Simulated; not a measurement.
Run report: LaNiSi, molecular dynamics (part 1 of 7)

- system: LaNiSi (disordered cell, 18 atoms in the cell)
- method: DFT PBEsol, scalar-relativistic, plane waves, PAW, no spin polarisation

The structure derives from a Materials Project entry. It belongs to a series of runs on one base structure; here: melt, thermostat set to 2760 K. Figures and captions count atoms from 1; the log counts them from 0 in places.

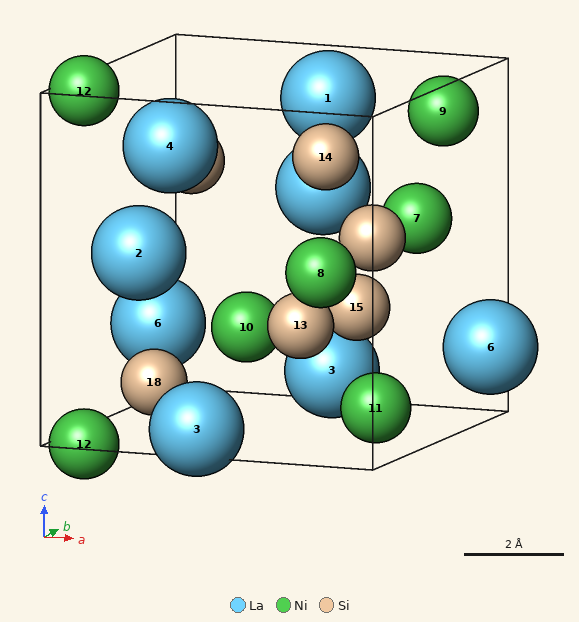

*The structure as given in the input (spheres-only view of the cell of the calculation, seen slightly off an axis; atoms are numbered from 1 in the order of the input). An atom can appear more than once, as a periodic image.*

Input:
```yaml
crystal:
  lattice:
    - [7.2650268606, 0.0, 0.0]
    - [0.0, 7.2650268606, 0.0]
    - [0.0, 0.0, 7.2650268606]
  atoms:
    - { symbol: La, position: [0.6193795407, 0.6034336946, 0.9277811534] }
    - { symbol: La, position: [0.1807288569, 0.2818205685, 0.5127207471] }
    - { symbol: La, position: [0.4600210108, 1.0235624923, 0.0755881582] }
    - { symbol: La, position: [0.16512217, 0.5535854274, 0.7699116751] }
    - { symbol: La, position: [0.4628146688, 0.9508754933, 0.606273051] }
    - { symbol: La, position: [0.0258305996, 0.8054160174, 0.2165927298] }
    - { symbol: Ni, position: [0.821163103, 0.7624479725, 0.5739856273] }
    - { symbol: Ni, position: [0.7950444108, 0.1188075442, 0.525237012] }
    - { symbol: Ni, position: [0.8306270735, 0.9364700407, 0.8497076636] }
    - { symbol: Ni, position: [0.3766057652, 0.5972617973, 0.2637248336] }
    - { symbol: Ni, position: [0.8534497007, 0.3813030637, 1.1029447177] }
    - { symbol: Ni, position: [0.0727962897, 0.1426103468, -0.0123340218] }
    - { symbol: Si, position: [0.6197729322, 0.3997485564, 0.317178318] }
    - { symbol: Si, position: [0.7657101765, 0.2266449982, 0.8332354603] }
    - { symbol: Si, position: [0.6500196201, 0.7398300245, 0.3144859673] }
    - { symbol: Si, position: [0.0757962786, 0.9274411684, 0.6598411943] }
    - { symbol: Si, position: [0.8150736554, 0.450394343, 0.5697928004] }
    - { symbol: Si, position: [0.1813343605, 0.3936041882, 0.1281616734] }
basis:
  ecutwfc: 420
kpoints:
  mp_grid: { grid: [1, 1, 1] }
hamiltonian:
  xc: pbesol
scf:
  occupations: { method: gaussian, width: 0.1 }
  convergence: { dr2_threshold: 1.0e-06 }
output:
  forces: true
  stress: true
  eigenvalues: true
md:
  timestep: 3.0
  n_steps: 240
  ensemble: nvt_langevin
  friction: 0.04
  temperature: 2760
  initial_velocities: maxwell_boltzmann
  seed: 333818
```

Command:
```bash
dft run input.yaml --threads 8 --pin off --max-ram 14336MiB --backend cpu --events-out ev --progress --plain --runs-dir out
```

Log:
```
Warning: md: disabling space-group detection — thermal motion breaks the input geometry's symmetry, so no spatial operation reduces the k-mesh or symmetrises the density; time reversal is kept, so that k and −k are solved as one point where they differ and the mesh holds both, and exact exchange and, on two spinor components, a DFT+U term hold to it where the run has them: on two components no moment then forms, and a state that bears one, which a typed moment (crystal.atoms[].spin; refused beside efield: under a hybrid functional) reaches, can lie lower, under hf by electronvolts; crystal.symmetry.detect: false (a key that needs symmetry detection or time reversal refuses this as the deck is read) with time_reversal: false beside it drops time reversal too
Warning: scf.convergence.dr2_threshold = 1e-6 eV is looser than this run's default, which is 1e-7 eV or tighter. The error in the forces grows as the threshold's square root, so leave the key out unless less accurate forces are enough
Warning: output.stress: scf.convergence.dr2_threshold = 1e-6 eV is looser than the 1.8e-9 eV advised for a printed stress (1e-10 eV for each atom of the cell: 18). What an SCF threshold leaves in a stress goes as its square root, and in the free energy as the threshold itself, and one threshold admits the most on a small cell: of the crystals measured, under no hybrid functional and no lock of the moments, on runs that ended without the residual-converged pass, on stresses that held no estimate of that error, the worst erred by over 100 MPa in a component at 1e-7 eV an atom and by under 5 at 1e-10. Set scf.convergence.dr2_threshold to 1.8e-9 eV or tighter. The threshold is an SCF's pass mark: one that does not reach it within its budget of iterations ends unconverged, or closes short of it on a stop that the run arms, and scf.convergence.dr2_threshold's page says what that costs each kind of run
Engine: dft, x86_64-unknown-linux-gnu
Pseudopotentials: kind: paw
Pseudopotential: La, paw, valence charge 11, recommended cutoff 420 eV (normal), La.paw
Pseudopotential: Ni, paw, valence charge 18, recommended cutoff 420 eV (normal), Ni.paw
Pseudopotential: Si, paw, valence charge 4, recommended cutoff 420 eV (normal), Si.paw
Functional definition: PBEsol
  exchange = pbesol_x
  correlation = pbesol_c
Crystal: 18 atoms, lattice volume = 383.453 Å³
Basis set: ecut = 420 eV, 7497 PW (Γ), exchange–correlation on 100×100×100 points (8 copies of the dense FFT grid, shifted against one another)
Bands: 119, of which v1, the nominal top of the filled ones, is band 99 counted from 1 (98 counted from 0)
Symmetry: 1 space group operations
k-points: 1
Non-local potential: La, projectors of the file, l = 0: 3, l = 1: 2, l = 2: 2, l = 3: 3
Non-local potential: Ni, projectors of the file, l = 0: 3, l = 1: 2, l = 2: 3, l = 3: 1
Non-local potential: Si, projectors of the file, l = 0: 2, l = 1: 2, l = 2: 2
PAW form: soft (Blöchl's): semilocal exchange-correlation on the pseudo side does not see the compensation charge
PAW frozen core: La, regenerated for the run's functional, and the local potential with it (the file was generated under x = pbe(κ = 0.804, μ = 0.2195149727645171), c = pbe(β = 0.06672455060314922))
PAW frozen core: Ni, regenerated for the run's functional, and the local potential with it (the file was generated under x = pbe(κ = 0.804, μ = 0.2195149727645171), c = pbe(β = 0.06672455060314922))
PAW frozen core: Si, regenerated for the run's functional, and the local potential with it (the file was generated under x = pbe(κ = 0.804, μ = 0.2195149727645171), c = pbe(β = 0.06672455060314922))
PAW one-centre angular grid: La, 590 points (default); XC on 64 Gauss nodes
PAW one-centre angular grid: Ni, 590 points (default); XC on 64 Gauss nodes
PAW one-centre angular grid: Si, 110 points (default); XC on 64 Gauss nodes
Initial density: superposition of atomic densities (neutral atoms: chi_scale 0, normalization atom), corrected by the library's trained network
Initial wavefunctions: pseudopotential atomic-orbital guess
Functional: x = pbesol(κ = 0.804, μ = 0.12345679012345678), c = pbesol(β = 0.046)
SCF iter   1: F=—  HF=-75532.098210 eV  |F-HF|=—  |Δ(HF+E_count)|=         —  Δρ=2.59e-2  dr2=3.17e0  ethr=1.77e-3  ⟨swp⟩=9.0  Hψ=536  notcnv=0
preconditioner: auto → Resta (q_TF=auto, 2.444 Å⁻¹)  ε∞=9.8  [insulator: Δε(μ)=0.364 eV  Ē_g=7.493 eV  σ=0.100 eV  W_gap=0.99  n_scr=80 (ndim 8)  ℏωp=22.3 eV  f_vac=0.000  D(μ)=0.85/eV (n_scr^D=0)  ε∞_Penn≈9.8]
SCF iter   2: F=—  HF=-75531.805899 eV  |F-HF|=—  |Δ(HF+E_count)|=   2.92e-1  Δρ=7.58e-3  dr2=4.33e-1  ethr=1.60e-3  ⟨swp⟩=3.0  Hψ=151  notcnv=0  defer=12
SCF iter   3: F=—  HF=-75531.734655 eV  |F-HF|=—  |Δ(HF+E_count)|=   7.12e-2  Δρ=5.10e-3  dr2=9.63e-2  ethr=2.19e-4  ⟨swp⟩=2.0  Hψ=214  notcnv=0  defer=12
SCF iter   4: F=—  HF=-75531.723003 eV  |F-HF|=—  |Δ(HF+E_count)|=   1.17e-2  Δρ=1.39e-3  dr2=8.18e-3  ethr=4.86e-5  ⟨swp⟩=2.0  Hψ=147  notcnv=0  defer=12
SCF iter   5: F=—  HF=-75531.722176 eV  |F-HF|=—  |Δ(HF+E_count)|=   8.26e-4  Δρ=6.75e-4  dr2=1.62e-3  ethr=4.13e-6  ⟨swp⟩=2.0  Hψ=206  notcnv=0  defer=12
SCF iter   6: F=—  HF=-75531.722016 eV  |F-HF|=—  |Δ(HF+E_count)|=   1.60e-4  Δρ=1.88e-4  dr2=1.22e-4  ethr=8.18e-7  ⟨swp⟩=2.0  Hψ=148  notcnv=0  defer=12
SCF iter   7: F=—  HF=-75531.722022 eV  |F-HF|=—  |Δ(HF+E_count)|=   5.79e-6  Δρ=9.93e-5  dr2=3.44e-5  ethr=6.14e-8  ⟨swp⟩=2.0  Hψ=219  notcnv=0  defer=12
SCF iter   8: F=—  HF=-75531.722020 eV  |F-HF|=—  |Δ(HF+E_count)|=   1.94e-6  Δρ=4.13e-5  dr2=6.89e-6  ethr=1.74e-8  ⟨swp⟩=2.0  Hψ=200  notcnv=0  defer=12
SCF iter   9: F=-75531.722019 eV  HF=-75531.722019 eV  |F-HF|=3.30e-7  |Δ(HF+E_count)|=   5.50e-7  Δρ=1.07e-5  dr2=4.62e-7  ethr=5.05e-10  ⟨swp⟩=18.0  Hψ=689  notcnv=0
SCF 1 converged in 9 iterations: F = -75531.722019 eV  dr2 = 4.62e-7
  greatest PAW one-centre occupation: 1.001 electrons in one spin orbital (limit 2), on the Ni atom at site 7 (counted from 0), in its partial waves of l = 1
md step     0: t =     0.00 fs  T =  2606.7 K  F+E_penalty+E_count = -75531.72201869 eV  E_kin = 6.064879 eV  P_inst = 0.1620 GPa  (9 SCF iters)
Initial density: handed on by an earlier stage of this run
Initial wavefunctions: those handed on with the density
iter 1 solved again at ethr=7.16e-5 eV; its pass at ethr=3.10e-3 eV (dr2=1.42e-1 eV) is discarded
SCF iter   1: F=—  HF=-75531.644776 eV  |F-HF|=—  |Δ(HF+E_count)|=         —  Δρ=4.55e-3  dr2=1.43e-1  ethr=7.16e-5  ⟨swp⟩=2.0  Hψ=690  notcnv=0
preconditioner: auto → Resta (q_TF=auto, 2.444 Å⁻¹)  ε∞=9.8  [insulator: Δε(μ)=0.278 eV  Ē_g=7.520 eV  σ=0.100 eV  W_gap=0.95  n_scr=80 (ndim 8)  ℏωp=22.3 eV  f_vac=0.000  D(μ)=3.27/eV (n_scr^D=18)  ε∞_Penn≈9.8]
SCF iter   2: F=—  HF=-75531.624411 eV  |F-HF|=—  |Δ(HF+E_count)|=   2.04e-2  Δρ=2.04e-3  dr2=2.35e-2  ethr=7.16e-5  ⟨swp⟩=3.0  Hψ=144  notcnv=0
SCF iter   3: F=—  HF=-75531.619900 eV  |F-HF|=—  |Δ(HF+E_count)|=   4.51e-3  Δρ=5.59e-4  dr2=1.81e-3  ethr=1.19e-5  ⟨swp⟩=2.0  Hψ=199  notcnv=0
SCF iter   4: F=—  HF=-75531.619588 eV  |F-HF|=—  |Δ(HF+E_count)|=   3.12e-4  Δρ=2.00e-4  dr2=1.39e-4  ethr=9.12e-7  ⟨swp⟩=2.0  Hψ=218  notcnv=0
SCF iter   5: F=—  HF=-75531.619565 eV  |F-HF|=—  |Δ(HF+E_count)|=   2.31e-5  Δρ=1.20e-4  dr2=4.15e-5  ethr=7.00e-8  ⟨swp⟩=2.0  Hψ=160  notcnv=0
SCF iter   6: F=—  HF=-75531.619561 eV  |F-HF|=—  |Δ(HF+E_count)|=   3.80e-6  Δρ=2.26e-5  dr2=2.29e-6  ethr=2.09e-8  ⟨swp⟩=2.0  Hψ=217  notcnv=0
SCF iter   7: F=-75531.619561 eV  HF=-75531.619561 eV  |F-HF|=3.17e-7  |Δ(HF+E_count)|=   1.03e-7  Δρ=1.10e-5  dr2=4.21e-7  ethr=5.05e-10  ⟨swp⟩=11.0  Hψ=601  notcnv=0
SCF 2 converged in 7 iterations: F = -75531.619561 eV  dr2 = 4.21e-7
[... from here on the iterations of each SCF are left out, up to the last one ...]
md step     1: t =     3.00 fs  T =  2496.0 K  F+E_penalty+E_count = -75531.61956103 eV  E_kin = 5.807440 eV  P_inst = 0.1556 GPa  (7 SCF iters)
[... from here on the SCF iterations and repeated set-up lines of each step are left out, up to the last step ...]
SCF 3 converged in 7 iterations: F = -75531.437265 eV  dr2 = 3.20e-7
md step     2: t =     6.00 fs  T =  1963.0 K  F+E_penalty+E_count = -75531.43726469 eV  E_kin = 4.567161 eV  P_inst = -0.0666 GPa  (7 SCF iters)
SCF 4 converged in 7 iterations: F = -75531.217084 eV  dr2 = 2.55e-7
md step     3: t =     9.00 fs  T =  1580.8 K  F+E_penalty+E_count = -75531.21708443 eV  E_kin = 3.677922 eV  P_inst = -0.1316 GPa  (7 SCF iters)
SCF 5 converged in 7 iterations: F = -75530.961396 eV  dr2 = 2.34e-7
md step     4: t =    12.00 fs  T =  1645.2 K  F+E_penalty+E_count = -75530.96139560 eV  E_kin = 3.827831 eV  P_inst = 0.1406 GPa  (7 SCF iters)
SCF 6 converged in 6 iterations: F = -75530.671765 eV  dr2 = 3.39e-7
md step     5: t =    15.00 fs  T =  2205.2 K  F+E_penalty+E_count = -75530.67176472 eV  E_kin = 5.130870 eV  P_inst = 0.8091 GPa  (6 SCF iters)
SCF 7 converged in 6 iterations: F = -75530.368276 eV  dr2 = 4.34e-7
md step     6: t =    18.00 fs  T =  2203.1 K  F+E_penalty+E_count = -75530.36827585 eV  E_kin = 5.125856 eV  P_inst = 1.2161 GPa  (6 SCF iters)
SCF 8 converged in 6 iterations: F = -75530.098240 eV  dr2 = 1.81e-7
md step     7: t =    21.00 fs  T =  2383.2 K  F+E_penalty+E_count = -75530.09824026 eV  E_kin = 5.545057 eV  P_inst = 1.7260 GPa  (6 SCF iters)
SCF 9 converged in 6 iterations: F = -75529.890655 eV  dr2 = 7.10e-7
md step     8: t =    24.00 fs  T =  2373.6 K  F+E_penalty+E_count = -75529.89065493 eV  E_kin = 5.522512 eV  P_inst = 2.0447 GPa  (6 SCF iters)
SCF 10 converged in 6 iterations: F = -75529.725862 eV  dr2 = 7.20e-7
md step     9: t =    27.00 fs  T =  2492.3 K  F+E_penalty+E_count = -75529.72586201 eV  E_kin = 5.798872 eV  P_inst = 2.4086 GPa  (6 SCF iters)
SCF 11 converged in 7 iterations: F = -75529.595528 eV  dr2 = 5.06e-7
md step    10: t =    30.00 fs  T =  2476.9 K  F+E_penalty+E_count = -75529.59552815 eV  E_kin = 5.762879 eV  P_inst = 2.5330 GPa  (7 SCF iters)
SCF 12 converged in 6 iterations: F = -75529.494065 eV  dr2 = 6.94e-7
md step    11: t =    33.00 fs  T =  2253.6 K  F+E_penalty+E_count = -75529.49406478 eV  E_kin = 5.243351 eV  P_inst = 2.5035 GPa  (6 SCF iters)
SCF 13 converged in 6 iterations: F = -75529.358849 eV  dr2 = 6.28e-7
md step    12: t =    36.00 fs  T =  2231.9 K  F+E_penalty+E_count = -75529.35884875 eV  E_kin = 5.192911 eV  P_inst = 2.7488 GPa  (6 SCF iters)
SCF 14 converged in 6 iterations: F = -75529.177660 eV  dr2 = 5.95e-7
md step    13: t =    39.00 fs  T =  2115.6 K  F+E_penalty+E_count = -75529.17766007 eV  E_kin = 4.922310 eV  P_inst = 2.9404 GPa  (6 SCF iters)
SCF 15 converged in 6 iterations: F = -75528.962024 eV  dr2 = 4.76e-7
md step    14: t =    42.00 fs  T =  2537.6 K  F+E_penalty+E_count = -75528.96202356 eV  E_kin = 5.904231 eV  P_inst = 3.4919 GPa  (6 SCF iters)
SCF 16 converged in 6 iterations: F = -75528.711535 eV  dr2 = 2.94e-7
md step    15: t =    45.00 fs  T =  2624.8 K  F+E_penalty+E_count = -75528.71153475 eV  E_kin = 6.106959 eV  P_inst = 3.8708 GPa  (6 SCF iters)
SCF 17 converged in 6 iterations: F = -75528.407749 eV  dr2 = 5.22e-7
md step    16: t =    48.00 fs  T =  2793.0 K  F+E_penalty+E_count = -75528.40774893 eV  E_kin = 6.498421 eV  P_inst = 4.3763 GPa  (6 SCF iters)
SCF 18 converged in 6 iterations: F = -75528.095342 eV  dr2 = 5.50e-7
md step    17: t =    51.00 fs  T =  2644.3 K  F+E_penalty+E_count = -75528.09534235 eV  E_kin = 6.152458 eV  P_inst = 4.6704 GPa  (6 SCF iters)
SCF 19 converged in 6 iterations: F = -75527.893453 eV  dr2 = 7.60e-7
md step    18: t =    54.00 fs  T =  2729.9 K  F+E_penalty+E_count = -75527.89345275 eV  E_kin = 6.351528 eV  P_inst = 4.9359 GPa  (6 SCF iters)
SCF 20 converged in 6 iterations: F = -75527.759047 eV  dr2 = 3.45e-7
md step    19: t =    57.00 fs  T =  2364.4 K  F+E_penalty+E_count = -75527.75904670 eV  E_kin = 5.501157 eV  P_inst = 4.8276 GPa  (6 SCF iters)
SCF 21 converged in 7 iterations: F = -75527.614100 eV  dr2 = 7.35e-7
md step    20: t =    60.00 fs  T =  2346.1 K  F+E_penalty+E_count = -75527.61409958 eV  E_kin = 5.458732 eV  P_inst = 4.9025 GPa  (7 SCF iters)
SCF 22 converged in 6 iterations: F = -75527.435272 eV  dr2 = 1.49e-7
md step    21: t =    63.00 fs  T =  2116.2 K  F+E_penalty+E_count = -75527.43527160 eV  E_kin = 4.923615 eV  P_inst = 4.8260 GPa  (6 SCF iters)
SCF 23 converged in 6 iterations: F = -75527.347597 eV  dr2 = 3.16e-7
md step    22: t =    66.00 fs  T =  1992.8 K  F+E_penalty+E_count = -75527.34759707 eV  E_kin = 4.636688 eV  P_inst = 4.6929 GPa  (6 SCF iters)
SCF 24 converged in 6 iterations: F = -75527.420177 eV  dr2 = 7.23e-7
md step    23: t =    69.00 fs  T =  2142.9 K  F+E_penalty+E_count = -75527.42017747 eV  E_kin = 4.985859 eV  P_inst = 4.5199 GPa  (6 SCF iters)
SCF 25 converged in 7 iterations: F = -75527.487042 eV  dr2 = 5.01e-8
md step    24: t =    72.00 fs  T =  2757.2 K  F+E_penalty+E_count = -75527.48704227 eV  E_kin = 6.415018 eV  P_inst = 4.6476 GPa  (7 SCF iters)
SCF 26 converged in 6 iterations: F = -75527.501162 eV  dr2 = 6.13e-7
md step    25: t =    75.00 fs  T =  2135.8 K  F+E_penalty+E_count = -75527.50116246 eV  E_kin = 4.969390 eV  P_inst = 4.0490 GPa  (6 SCF iters)
SCF 27 converged in 6 iterations: F = -75527.592708 eV  dr2 = 4.69e-7
md step    26: t =    78.00 fs  T =  2505.8 K  F+E_penalty+E_count = -75527.59270830 eV  E_kin = 5.830223 eV  P_inst = 4.0027 GPa  (6 SCF iters)
SCF 28 converged in 6 iterations: F = -75527.751066 eV  dr2 = 7.69e-7
md step    27: t =    81.00 fs  T =  2281.5 K  F+E_penalty+E_count = -75527.75106561 eV  E_kin = 5.308387 eV  P_inst = 3.4647 GPa  (6 SCF iters)
SCF 29 converged in 7 iterations: F = -75527.963978 eV  dr2 = 3.85e-8
md step    28: t =    84.00 fs  T =  2524.1 K  F+E_penalty+E_count = -75527.96397757 eV  E_kin = 5.872767 eV  P_inst = 3.2374 GPa  (7 SCF iters)
SCF 30 converged in 6 iterations: F = -75528.170436 eV  dr2 = 5.52e-7
md step    29: t =    87.00 fs  T =  2919.8 K  F+E_penalty+E_count = -75528.17043630 eV  E_kin = 6.793394 eV  P_inst = 3.2101 GPa  (6 SCF iters)
SCF 31 converged in 7 iterations: F = -75528.297794 eV  dr2 = 6.22e-7
md step    30: t =    90.00 fs  T =  2792.1 K  F+E_penalty+E_count = -75528.29779400 eV  E_kin = 6.496252 eV  P_inst = 3.0009 GPa  (7 SCF iters)
SCF 32 converged in 6 iterations: F = -75528.294488 eV  dr2 = 2.65e-7
md step    31: t =    93.00 fs  T =  3502.5 K  F+E_penalty+E_count = -75528.29448800 eV  E_kin = 8.149105 eV  P_inst = 3.5085 GPa  (6 SCF iters)
SCF 33 converged in 6 iterations: F = -75528.086398 eV  dr2 = 5.07e-7
md step    32: t =    96.00 fs  T =  3345.2 K  F+E_penalty+E_count = -75528.08639840 eV  E_kin = 7.783123 eV  P_inst = 3.7187 GPa  (6 SCF iters)
SCF 34 converged in 6 iterations: F = -75527.718552 eV  dr2 = 3.30e-7
md step    33: t =    99.00 fs  T =  3109.6 K  F+E_penalty+E_count = -75527.71855243 eV  E_kin = 7.235093 eV  P_inst = 4.1268 GPa  (6 SCF iters)
SCF 35 converged in 6 iterations: F = -75527.258889 eV  dr2 = 3.29e-7
md step    34: t =   102.00 fs  T =  2533.5 K  F+E_penalty+E_count = -75527.25888909 eV  E_kin = 5.894636 eV  P_inst = 4.4260 GPa  (6 SCF iters)
SCF 36 converged in 6 iterations: F = -75526.804465 eV  dr2 = 3.20e-7
md step    35: t =   105.00 fs  T =  2081.5 K  F+E_penalty+E_count = -75526.80446498 eV  E_kin = 4.843081 eV  P_inst = 4.7186 GPa  (6 SCF iters)
SCF 37 converged in 6 iterations: F = -75526.412370 eV  dr2 = 5.79e-7
md step    36: t =   108.00 fs  T =  2477.2 K  F+E_penalty+E_count = -75526.41236984 eV  E_kin = 5.763706 eV  P_inst = 5.4324 GPa  (6 SCF iters)
SCF 38 converged in 6 iterations: F = -75526.131053 eV  dr2 = 5.16e-7
md step    37: t =   111.00 fs  T =  2339.5 K  F+E_penalty+E_count = -75526.13105306 eV  E_kin = 5.443277 eV  P_inst = 5.6844 GPa  (6 SCF iters)
SCF 39 converged in 6 iterations: F = -75526.021348 eV  dr2 = 4.21e-7
md step    38: t =   114.00 fs  T =  2111.0 K  F+E_penalty+E_count = -75526.02134832 eV  E_kin = 4.911592 eV  P_inst = 5.6775 GPa  (6 SCF iters)
SCF 40 converged in 7 iterations: F = -75525.998945 eV  dr2 = 3.49e-7
```

Timing: the PBEsol dynamics run behind this (18 atoms in its input) took 3.8 min of wall time on 8 threads of AMD EPYC 7B13 (Zen 3), with a peak memory of 0.61 GiB. The host was shared, so the time is rough. The program was a development build.
